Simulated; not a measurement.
# CaO (Fm-3m): Hf_Ca, q = 0

Wanted: the geometry of Hf_Ca at charge 0 in CaO (Fm-3m), and the states that it brings. We take a cell of 54 host atoms with 1 Ca taken out and 1 Hf put in.

Program: an electronic-structure code. Level of theory: plane-wave PAW DFT, r2SCAN; relaxation and single points of a defect supercell. Results are calculated unless marked as measured.

## (1) The starting structure

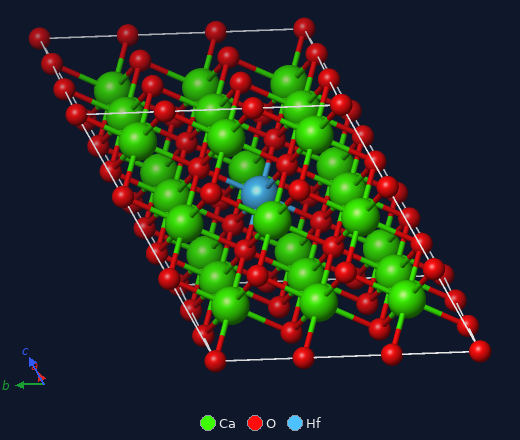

Start, viewed from a free direction; calcium green, oxygen red, hafnium blue. Bonds to atoms that aren't drawn are left out. Some periodic images of atoms are drawn too.

The cell holds 54 atoms: 26 Ca, 27 O and 1 Hf. Its edges and angles: a = 10.173 Å, b = 10.173 Å, c = 10.173 Å, α = 60.0°, β = 60.0°, γ = 60.0°. It derives from CaO (space group Fm-3m). Nearest the centre at fractional (0.667, 0.667, 0.333): Hf51 at 0.00 Å, O32 at 2.40 Å, O28 at 2.40 Å, O44 at 2.40 Å, O34 at 2.40 Å, O46 at 2.40 Å, O50 at 2.40 Å, Ca45 at 3.39 Å.

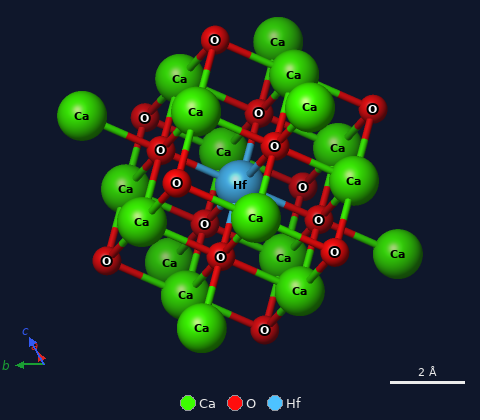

The atoms within 5 Å of the centre.

Coordinates:

```xyz
54
Lattice="0.0000 7.1931 7.1931 7.1931 0.0000 7.1931 7.1931 7.1931 0.0000" Properties=species:S:1:pos:R:3 pbc="T T T"
Ca    0.0000    0.0000    0.0000
O     2.3977    2.3977    2.3977
Ca    2.3977    2.3977    0.0000
O     4.7954    4.7954    2.3977
Ca    4.7954    4.7954    0.0000
O     7.1931    7.1931    2.3977
Ca    2.3977    0.0000    2.3977
O     4.7954    2.3977    4.7954
Ca    4.7954    2.3977    2.3977
O     7.1931    4.7954    4.7954
Ca    7.1931    4.7954    2.3977
O     9.5908    7.1931    4.7954
Ca    4.7954    0.0000    4.7954
O     7.1931    2.3977    7.1931
Ca    7.1931    2.3977    4.7954
O     9.5908    4.7954    7.1931
Ca    9.5908    4.7954    4.7954
O    11.9885    7.1931    7.1931
Ca    0.0000    2.3977    2.3977
O     2.3977    4.7954    4.7954
Ca    2.3977    4.7954    2.3977
O     4.7954    7.1931    4.7954
Ca    4.7954    7.1931    2.3977
O     7.1931    9.5908    4.7954
Ca    2.3977    2.3977    4.7954
O     4.7954    4.7954    7.1931
Ca    4.7954    4.7954    4.7954
O     7.1931    7.1931    7.1931
Ca    7.1931    7.1931    4.7954
O     9.5908    9.5908    7.1931
Ca    4.7954    2.3977    7.1931
O     7.1931    4.7954    9.5908
Ca    7.1931    4.7954    7.1931
O     9.5908    7.1931    9.5908
Ca    9.5908    7.1931    7.1931
O    11.9885    9.5908    9.5908
Ca    0.0000    4.7954    4.7954
O     2.3977    7.1931    7.1931
Ca    2.3977    7.1931    4.7954
O     4.7954    9.5908    7.1931
Ca    4.7954    9.5908    4.7954
O     7.1931   11.9885    7.1931
Ca    2.3977    4.7954    7.1931
O     4.7954    7.1931    9.5908
Ca    4.7954    7.1931    7.1931
O     7.1931    9.5908    9.5908
Ca    7.1931    9.5908    7.1931
O     9.5908   11.9885    9.5908
Ca    4.7954    4.7954    9.5908
O     7.1931    7.1931   11.9885
Hf    7.1931    7.1931    9.5908
O     9.5908    9.5908   11.9885
Ca    9.5908    9.5908    9.5908
O    11.9885   11.9885   11.9885
```

Screening for the image-charge correction: ε∞ = 3.85, ε0 = 16.67, computed on the host (DFPT, PBEsol, on the r2SCAN cell), and a cell off the functional's own equilibrium shifts the ionic part.

The cell's shortest repeat is 10.2 Å.

## (2) Relaxation, r2SCAN

Random displacements of about 0.05 Å break the site symmetry at the start, so that the relaxation can reach a distorted minimum if there is one. Forces are taken at one point at (¼, ¼, ¼).

File q0.relax/input.yaml:

```yaml
crystal:
  lattice:
    - [0.0, 2.39769239, 2.39769239]
    - [2.39769239, 0.0, 2.39769239]
    - [2.39769239, 2.39769239, 0.0]
  atoms:
    - { symbol: Ca, position: [0.0, 0.0, 0.0] }
    - { symbol: O, position: [0.5, 0.5, 0.5] }
  supercell: [3, 3, 3]
  defects: [{ substitution: { at: 50, symbol: Hf } }]
basis:
  ecutwfc: 500
  xc_grid: 2
hamiltonian:
  xc: r2scan
  pseudopotentials: { kind: paw, paw: { folder: soft_1 } }
kpoints:
  mp_grid: { grid: [1, 1, 1], shift: [0.25, 0.25, 0.25] }
scf:
  occupations: { method: fixed }
  max_iter: 60
output:
  forces: true
  charged_corrections: { epsilon: 3.85, static_epsilon: 16.67 }
relax:
  f_tol: 0.02
  max_steps: 80
  random_displacement: { amplitude: 0.05, seed: 2866 }
checkpoint:
  write: "../q0.relax.run"
  compress: false
  write_wavefunctions: true
  write_every: 100000
```

Command:

```bash
dft run input.yaml --threads 4 --pin off --max-ram 15073MiB --backend cpu --events-out ev --progress --plain --runs-dir out
```

Numbers of over 12 decimals in the logs are rounded to 6 here.

What it wrote:

```text
[... repeated set-up lines and file paths are left out, and long positions are rounded to six places ...]
Engine: dft, aarch64-unknown-linux-gnu
Pseudopotentials: kind: paw
Pseudopotential: Ca, paw, valence charge 10, recommended cutoff 500 eV (meta_gga), soft_1/Ca.paw
Pseudopotential: O, paw, valence charge 6, recommended cutoff 500 eV (meta_gga), soft_1/O.paw
Pseudopotential: Hf, paw, valence charge 26, recommended cutoff 500 eV (meta_gga), soft_1/Hf.paw
Functional definition: r2SCAN
  parameter k0 = 0.174
  parameter k1 = 0.065
  parameter a1 = 4.9479
  exchange = r2scan_x(k0 = k0, k1 = k1, a1 = a1)
  correlation = r2scan_c
Crystal: 54 atoms, lattice volume = 744.345 Å³
Basis set: ecut = 500 eV, 18883 PW (Γ), exchange–correlation on 150×150×150 points (8 copies of the dense FFT grid, shifted against one another)
Bands: 278, of which v1, the nominal top of the filled ones, is band 224 counted from 1 (223 counted from 0)
Symmetry: 1 space group operations
k-points: 1
Non-local potential: Ca, projectors of the file, l = 0: 3, l = 1: 2, l = 2: 2
Non-local potential: O, projectors of the file, l = 0: 2, l = 1: 2, l = 2: 1
Non-local potential: Hf, projectors of the file, l = 0: 3, l = 1: 2, l = 2: 2, l = 3: 3
PAW form: soft (Blöchl's): semilocal exchange-correlation on the pseudo side does not see the compensation charge
PAW frozen core: Ca, regenerated for the run's functional (the file was generated under x = pbe(κ = 0.804, μ = 0.219515), c = pbe(β = 0.066725))
PAW frozen core: O, regenerated for the run's functional (the file was generated under x = pbe(κ = 0.804, μ = 0.219515), c = pbe(β = 0.066725))
PAW frozen core: Hf, regenerated for the run's functional (the file was generated under x = pbe(κ = 0.804, μ = 0.219515), c = pbe(β = 0.066725))
PAW one-centre angular grid: Ca, 302 points (default); XC on 160 Gauss nodes
PAW one-centre angular grid: O, 302 points (default); XC on 160 Gauss nodes
PAW one-centre angular grid: Hf, 974 points (default); XC on 224 Gauss nodes
Initial density: superposition of atomic densities (chi_scale 0.1, normalization cell, long waves kept (reshape's long-wave potential 0.14 eV rms))
Initial wavefunctions: pseudopotential atomic-orbital guess
Functional: x = r2scan, c = r2scan; τ floored in thin density (d = 2e-4 eV/Å³)
SCF iter   1: F=—  HF=-78553.973376 eV  |F-HF|=—  |Δ(HF+E_count)|=         —  Δρ=9.31e-2  dr2=5.62e1  dr2_τ=1.36e0  ethr=3.10e-3  ⟨swp⟩=5.0  Hψ=1156  notcnv=0  defer=52
preconditioner: auto → Resta (q_TF=auto, 2.507 Å⁻¹)  ε∞=3.2  [insulator: Δε(μ)=0.019 eV  Ē_g=17.939 eV  n_scr=180 (ndim 8)  ℏωp=26.8 eV  f_vac=0.000  ε∞_Penn≈3.2]
SCF iter   2: F=—  HF=-78547.831231 eV  |F-HF|=—  |Δ(HF+E_count)|=    6.14e0  Δρ=3.75e-2  dr2=1.19e1  dr2_τ=1.97e0  ethr=3.10e-3  ⟨swp⟩=4.0  Hψ=850  notcnv=0  defer=47
SCF iter   3: F=—  HF=-78547.168881 eV  |F-HF|=—  |Δ(HF+E_count)|=   6.62e-1  Δρ=1.93e-2  dr2=2.82e0  dr2_τ=1.97e-1  ethr=2.66e-3  ⟨swp⟩=4.0  Hψ=430  notcnv=0  defer=48
SCF iter   4: F=—  HF=-78548.288898 eV  |F-HF|=—  |Δ(HF+E_count)|=    1.12e0  Δρ=1.23e-2  dr2=1.34e0  dr2_τ=1.34e-1  ethr=6.30e-4  ⟨swp⟩=4.0  Hψ=530  notcnv=0  defer=52
SCF iter   5: F=—  HF=-78548.136709 eV  |F-HF|=—  |Δ(HF+E_count)|=   1.52e-1  Δρ=3.68e-3  dr2=7.66e-2  dr2_τ=8.08e-3  ethr=2.98e-4  ⟨swp⟩=4.0  Hψ=464  notcnv=0  defer=52
SCF iter   6: F=—  HF=-78548.161822 eV  |F-HF|=—  |Δ(HF+E_count)|=   2.51e-2  Δρ=1.03e-2  dr2=7.13e-1  dr2_τ=4.51e-2  ethr=1.71e-5  ⟨swp⟩=2.0  Hψ=525  notcnv=0  defer=52
SCF iter   7: F=—  HF=-78548.157257 eV  |F-HF|=—  |Δ(HF+E_count)|=   4.57e-3  Δρ=2.01e-3  dr2=2.67e-2  dr2_τ=3.04e-3  ethr=1.71e-5  ⟨swp⟩=3.0  Hψ=460  notcnv=0  defer=52
SCF iter   8: F=—  HF=-78548.158004 eV  |F-HF|=—  |Δ(HF+E_count)|=   7.47e-4  Δρ=1.54e-3  dr2=1.54e-2  dr2_τ=6.03e-4  ethr=5.97e-6  ⟨swp⟩=3.0  Hψ=313  notcnv=0  defer=52
SCF iter   9: F=—  HF=-78548.157923 eV  |F-HF|=—  |Δ(HF+E_count)|=   8.04e-5  Δρ=1.30e-3  dr2=1.11e-2  dr2_τ=5.00e-4  ethr=3.44e-6  ⟨swp⟩=2.0  Hψ=459  notcnv=0  defer=51
SCF iter  10: F=—  HF=-78548.157779 eV  |F-HF|=—  |Δ(HF+E_count)|=   1.44e-4  Δρ=9.09e-4  dr2=5.51e-3  dr2_τ=2.59e-4  ethr=2.48e-6  ⟨swp⟩=2.0  Hψ=238  notcnv=0  defer=47
SCF iter  11: F=—  HF=-78548.159047 eV  |F-HF|=—  |Δ(HF+E_count)|=   1.27e-3  Δρ=5.13e-4  dr2=1.76e-3  dr2_τ=8.32e-5  ethr=1.23e-6  ⟨swp⟩=2.0  Hψ=502  notcnv=0  defer=47
SCF iter  12: F=—  HF=-78548.159017 eV  |F-HF|=—  |Δ(HF+E_count)|=   3.05e-5  Δρ=2.76e-4  dr2=4.90e-4  dr2_τ=2.50e-5  ethr=3.92e-7  ⟨swp⟩=2.0  Hψ=457  notcnv=0  defer=49
SCF iter  13: F=—  HF=-78548.159081 eV  |F-HF|=—  |Δ(HF+E_count)|=   6.44e-5  Δρ=5.83e-4  dr2=2.24e-3  dr2_τ=1.21e-4  ethr=1.09e-7  ⟨swp⟩=3.0  Hψ=460  notcnv=0  defer=52  recentre
SCF iter  14: F=—  HF=-78548.159022 eV  |F-HF|=—  |Δ(HF+E_count)|=   5.91e-5  Δρ=3.38e-4  dr2=7.20e-4  dr2_τ=2.33e-5  ethr=1.09e-7  ⟨swp⟩=3.0  Hψ=460  notcnv=0  defer=49
SCF iter  15: F=—  HF=-78548.159022 eV  |F-HF|=—  |Δ(HF+E_count)|=   2.13e-7  Δρ=1.96e-4  dr2=2.39e-4  dr2_τ=7.46e-6  ethr=1.09e-7  ⟨swp⟩=2.0  Hψ=234  notcnv=0  defer=49
SCF iter  16: F=—  HF=-78548.159021 eV  |F-HF|=—  |Δ(HF+E_count)|=   9.31e-7  Δρ=1.02e-4  dr2=6.99e-5  dr2_τ=2.99e-6  ethr=5.33e-8  ⟨swp⟩=2.0  Hψ=457  notcnv=0  defer=51
SCF iter  17: F=—  HF=-78548.159023 eV  |F-HF|=—  |Δ(HF+E_count)|=   1.63e-6  Δρ=1.36e-4  dr2=1.24e-4  dr2_τ=6.05e-6  ethr=1.56e-8  ⟨swp⟩=2.0  Hψ=457  notcnv=0  defer=52
SCF iter  18: F=-78548.159019 eV  HF=-78548.159021 eV  |F-HF|=1.91e-6  |Δ(HF+E_count)|=   1.21e-6  Δρ=3.11e-5  dr2=6.63e-6  dr2_τ=2.77e-7  ethr=2.23e-9  ⟨swp⟩=2.0  Hψ=821  notcnv=0
SCF 1 converged in 18 iterations: F = -78548.159019 eV  dr2 = 6.63e-6
  greatest PAW one-centre occupation: 0.999 electrons in one spin orbital (limit 2), on the Hf atom at site 50 (counted from 0), in its partial waves of l = 3
relax step   1: F+E_penalty+E_count = -78548.15901942 eV  Δ(F+E_penalty+E_count) = +0.000e0 eV  max|allowed force component| = 1.749e0 eV/Å  Δτ_max = 0.0000 Å  (18 SCF iters, dr2 threshold 1.00e-5 eV, accepted)
[... the SCF cycles and remarks between the steps are left out from here to the last step ...]
relax step   2: F+E_penalty+E_count = -78549.20780799 eV  Δ(F+E_penalty+E_count) = -1.049e0 eV  max|allowed force component| = 7.589e-1 eV/Å  Δτ_max = 0.1949 Å  (7 SCF iters, dr2 threshold 1.00e-4 eV, accepted)
relax step   3: F+E_penalty+E_count = -78549.58738329 eV  Δ(F+E_penalty+E_count) = -3.796e-1 eV  max|allowed force component| = 3.417e-1 eV/Å  Δτ_max = 0.1277 Å  (7 SCF iters, dr2 threshold 3.60e-5 eV, accepted)
relax step   4: F+E_penalty+E_count = -78549.64358465 eV  Δ(F+E_penalty+E_count) = -5.620e-2 eV  max|allowed force component| = 1.959e-1 eV/Å  Δτ_max = 0.0611 Å  (6 SCF iters, dr2 threshold 2.20e-5 eV, accepted)
relax step   5: F+E_penalty+E_count = -78549.66268582 eV  Δ(F+E_penalty+E_count) = -1.910e-2 eV  max|allowed force component| = 4.892e-2 eV/Å  Δτ_max = 0.0276 Å  (5 SCF iters, dr2 threshold 7.78e-6 eV, accepted)
relax step   6: F+E_penalty+E_count = -78549.66408074 eV  Δ(F+E_penalty+E_count) = -1.395e-3 eV  max|allowed force component| = 3.114e-2 eV/Å  Δτ_max = 0.0052 Å  (7 SCF iters, accepted)
relax step   7: F+E_penalty+E_count = -78549.66518526 eV  Δ(F+E_penalty+E_count) = -1.105e-3 eV  max|allowed force component| = 2.169e-2 eV/Å  Δτ_max = 0.0073 Å  (7 SCF iters, accepted)
relax step   8: F+E_penalty+E_count = -78549.66252930 eV  Δ(F+E_penalty+E_count) = +2.656e-3 eV  max|allowed force component| = 8.516e-2 eV/Å  Δτ_max = 0.0215 Å  (8 SCF iters, rejected (line search))
SCF iter   1: F=—  HF=-78549.660884 eV  |F-HF|=—  |Δ(HF+E_count)|=         —  Δρ=7.27e-4  dr2=3.13e-3  dr2_τ=3.57e-2  ethr=1.64e-5  ⟨swp⟩=5.0  Hψ=506  notcnv=0  defer=52
SCF iter   2: F=—  HF=-78549.664423 eV  |F-HF|=—  |Δ(HF+E_count)|=   3.54e-3  Δρ=3.31e-4  dr2=6.66e-4  dr2_τ=6.81e-5  ethr=6.98e-7  ⟨swp⟩=2.0  Hψ=524  notcnv=0  defer=52
SCF iter   3: F=—  HF=-78549.664415 eV  |F-HF|=—  |Δ(HF+E_count)|=   7.92e-6  Δρ=1.48e-4  dr2=1.28e-4  dr2_τ=2.05e-5  ethr=1.49e-7  ⟨swp⟩=2.0  Hψ=428  notcnv=0  defer=52
SCF iter   4: F=—  HF=-78549.664426 eV  |F-HF|=—  |Δ(HF+E_count)|=   1.11e-5  Δρ=4.58e-5  dr2=1.20e-5  dr2_τ=1.83e-6  ethr=2.85e-8  ⟨swp⟩=2.0  Hψ=349  notcnv=0  defer=45
SCF iter   5: F=—  HF=-78549.665901 eV  |F-HF|=—  |Δ(HF+E_count)|=   1.48e-3  Δρ=1.17e-5  dr2=7.95e-7  dr2_τ=1.51e-7  ethr=2.67e-9  ⟨swp⟩=2.0  Hψ=429  notcnv=0  defer=45
SCF iter   6: F=-78549.665902 eV  HF=-78549.665902 eV  |F-HF|=1.62e-8  |Δ(HF+E_count)|=   4.46e-7  Δρ=3.98e-6  dr2=7.95e-8  dr2_τ=9.97e-9  ethr=2.23e-11  ⟨swp⟩=3.0  Hψ=935  notcnv=0
SCF 9 converged in 6 iterations: F = -78549.665902 eV  dr2 = 7.95e-8
relax step   9: F+E_penalty+E_count = -78549.66590187 eV  Δ(F+E_penalty+E_count) = -7.166e-4 eV  max|allowed force component| = 5.998e-3 eV/Å  Δτ_max = 0.0083 Å  (6 SCF iters, accepted)
NSCF: frozen V_eff on 1 k-points
the band table was solved once a step of the walk had ended and its energy, with any forces and stress, was formed, with the checks that follow a solve (1257 applications of the Hamiltonian). They found nothing against the state; [...]
iter 1 solved again at ethr=1.78e-11 eV; its pass at ethr=3.10e-3 eV (dr2=7.98e-8 eV) is discarded
SCF iter   1: F=—  HF=-78549.665902 eV  |F-HF|=—  |Δ(HF+E_count)|=         —  Δρ=3.98e-6  dr2=7.95e-8  dr2_τ=9.97e-9  ethr=1.78e-11  ⟨swp⟩=2.0  Hψ=801  notcnv=0
SCF iter   2: F=-78549.665902 eV  HF=-78549.665902 eV  |F-HF|=1.39e-8  |Δ(HF+E_count)|=   2.65e-8  Δρ=2.24e-6  dr2=2.29e-8  dr2_τ=3.72e-9  ethr=1.77e-11  ⟨swp⟩=4.0  Hψ=731  notcnv=0
SCF 10 converged in 2 iterations: F = -78549.665902 eV  dr2 = 2.29e-8
NSCF: frozen V_eff on 1 k-points
the band table was solved once a step of the walk had ended and its energy, with any forces and stress, was formed, with the checks that follow a solve (887 applications of the Hamiltonian). They found nothing against the state; [...]
SCF converged after 2 iterations
Free energy (F): -78549.665902 eV
Harris-Foulkes:  -78549.665902 eV  (|F-HF|=1.39e-8)
Internal energy: -78549.665902 eV  (E = F + TS)
E sigma→0 (E₀):  -78549.665902 eV
Fermi energy:    12.161367 eV
--- Per-component energies (eV) ---
  E_band       = -3064.540705
  E_kinetic    = 11673.889538
  E_local      = -32520.138574  (includes V_loc(G=0)·N_el)
  E_nonlocal   = 3784.077631
  E_hartree    = 12200.880640
  E_xc         = -5526.305050
  E_vxc        = -7791.943097  (∫ρ·V_xc dr)
  E_paw        = -34817.190237  (= ΣΔE_a)
  E_vpaw       = -3087.622583  (= ΣTr[D̂ρ^β])
  E_aug_tail   = 0.007427  (compensation charges beyond the density's cutoff)
  E_vtau       = 475.431631  (kinetic-family band-sum trace: ∫τ·v_τ [+ j·A + Jᵃ·Aᵃ] dr)
  E_ewald      = -33338.609117
  E_core_change = -6.278160  (= ΣΔE_core)
  E_smearing   = -0.000000  (= −TS)
  E_closure    = -0.000000  (closes the sum)
  Σ components = -78549.665902   (vs F -78549.665902, Δ=0.00e0)
--- Forces (eV/Å), atoms counted from 1 ---
  atom   1  Ca    -0.00079868    -0.00238944     0.00366282
  atom   2  O     -0.00204143     0.00014161    -0.00179824
  [... 25 atoms left out ...]
  atom  28  O     -0.00006216     0.00405261    -0.00533246
  [... 3 atoms left out ...]
  atom  32  O     -0.00111438    -0.00203180     0.00170298
  [... 1 atom left out ...]
  atom  34  O      0.00006067     0.00041179    -0.00074254
  atom  35  Ca     0.00188067    -0.00225427    -0.00157940
  [... 8 atoms left out ...]
  atom  44  O     -0.00425593    -0.00211391    -0.00384227
  atom  45  Ca     0.00081080    -0.00369133    -0.00237704
  atom  46  O      0.00097645     0.00170965    -0.00657353
  [... 2 atoms left out ...]
  atom  49  Ca    -0.00089049    -0.00127059    -0.00336366
  atom  50  O      0.00228867    -0.00300319     0.00263494
  atom  51  Hf     0.00160493    -0.00406312    -0.00349803
  [... 3 atoms left out ...]
  max |Σ_I F_I| component: 5.12e-2 eV/Å
--- Band table (eV) ---
  k-point 0: bands = ["-53.9310", "-31.3861", "-31.3765", "-31.2931", [... 270 left out ...] "16.0070", "16.0379", "16.1133", "16.1246"]
--- Relaxed structure (9 steps of the walk, 8 accepted, 0 SCFs on fresh bases) ---
  F+E_penalty+E_count = -78549.66590187 eV   max|allowed force component| = 5.998e-3 eV/Å
  atoms:
    - { symbol: Ca, position: [0.000928, 0.001334, -0.000193] }
    - { symbol: O, position: [0.166371, 0.166969, 0.165742] }
    [... 25 atoms left out ...]
    - { symbol: O, position: [0.515862, 0.516521, 0.481038] }
    [... 3 atoms left out ...]
    - { symbol: O, position: [0.511815, 0.818493, 0.183268] }
    [... 1 atom left out ...]
    - { symbol: O, position: [0.513807, 0.820843, 0.484053] }
    - { symbol: Ca, position: [0.332936, 0.665602, 0.668562] }
    [... 8 atoms left out ...]
    - { symbol: O, position: [0.818283, 0.512248, 0.183033] }
    - { symbol: Ca, position: [0.666409, 0.331396, 0.333590] }
    - { symbol: O, position: [0.820303, 0.514586, 0.483765] }
    [... 2 atoms left out ...]
    - { symbol: Ca, position: [0.667366, 0.667868, -0.001746] }
    - { symbol: O, position: [0.816268, 0.816550, 0.185940] }
    - { symbol: Hf, position: [0.666071, 0.666513, 0.333524] }
    [... 3 atoms left out ...]
```

Run time: 2.3 min. Hardware: 4 threads of Arm Neoverse V2, shared host; peak memory 2 GiB; 9 min of CPU time.

Relaxation path:

```
step  energy less that of the first step (eV)  largest force component (eV/Å)
   1                                   0.0000                          1.7493
   2                                  -1.0488                          0.7589
   3                                  -1.4284                          0.3417
   4                                  -1.4846                          0.1959
   5                                  -1.5037                          0.0489
   6                                  -1.5051                          0.0311
   7                                  -1.5062                          0.0217
   8                                  -1.5035                          0.0852
   9                                  -1.5069                          0.0060
```

Relaxation step 8 was tried and not accepted.

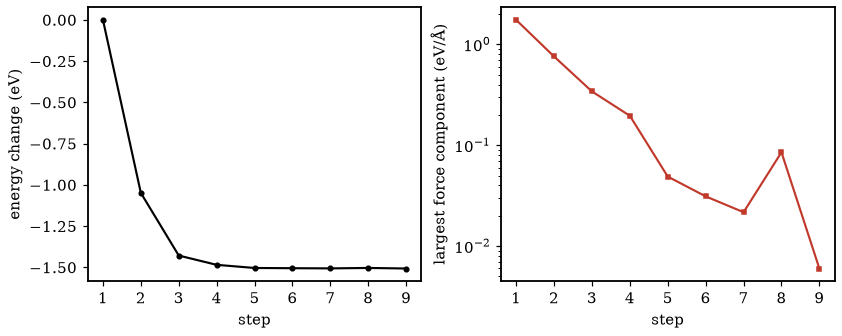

Energy and largest force along the relaxation.

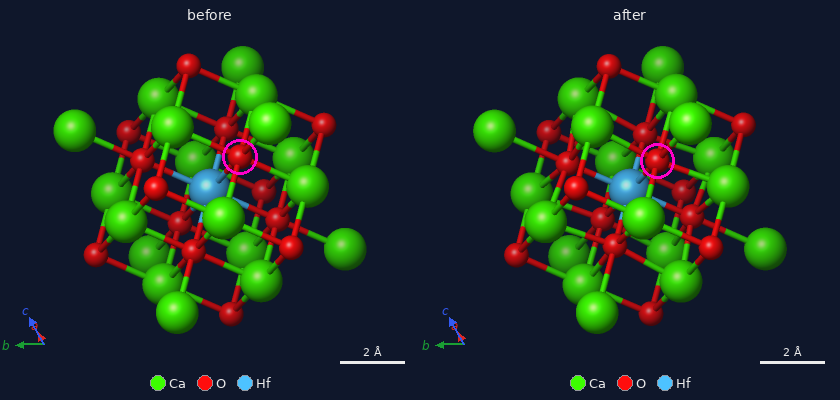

Before and after: the atoms that start within 5 Å of the centre. O28, which moves most, is ringed if it is among them.

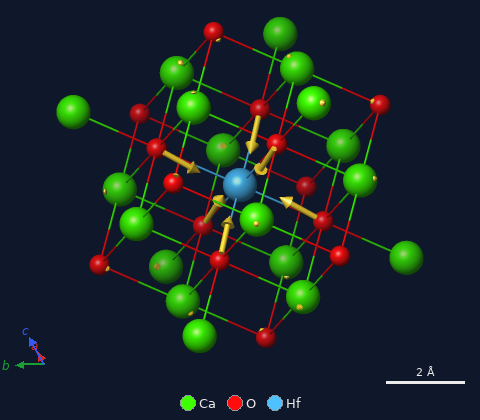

Displacements in the relaxation from the typed sites near the centre, exaggerated, the mean shift taken out; the longest in the cell stands for 0.24 Å.

The atoms that moved most (Å, from the sites as typed, ahead of the random displacement, the mean shift of all atoms taken out):

```
atom      dx      dy      dz  length
 O28  -0.018  -0.019   0.239   0.240
 O50   0.018   0.019  -0.238   0.239
 O32   0.012   0.208  -0.016   0.209
 O46  -0.012  -0.207   0.017   0.208
 O44   0.205   0.013  -0.014   0.206
 O34  -0.205  -0.012   0.015   0.206
Ca29  -0.008  -0.009  -0.023   0.026
 Ca1   0.008   0.008   0.022   0.025
```

The largest force component ends at 0.0060 eV/Å, within the tolerance of 0.02 eV/Å. The energy fell by 1.51 eV, counted from the randomly displaced start.

Neighbours of Hf51 at the end:

```
atom  distance (Å)
 O28         2.160
 O50         2.160
 O46         2.190
 O32         2.190
 O44         2.192
 O34         2.193
Ca53         3.397
Ca49         3.397
Ca13         3.398
Ca35         3.399
Ca37         3.399
Ca47         3.399
 Ca9         3.404
Ca21         3.404
Ca39         3.406
Ca45         3.407
```

[end of part 1 of 2]

[Logs are printed without paths, hosts, clocks, repeated set-up lines and the standing remarks that a program may print on its own settings, such as how far it seeks lower states.]

[Hosts, paths, dates, database ids (printed as entryN), source tags and the programs' standing remarks are cut or masked in the printed files.]

[A defect's name tells the site on which it was built; relaxed atoms can leave that site.]

[For some hosts the program warned that the k-mesh of the response run may be too coarse for force constants and the static dielectric constant; such warnings are not shown here.]
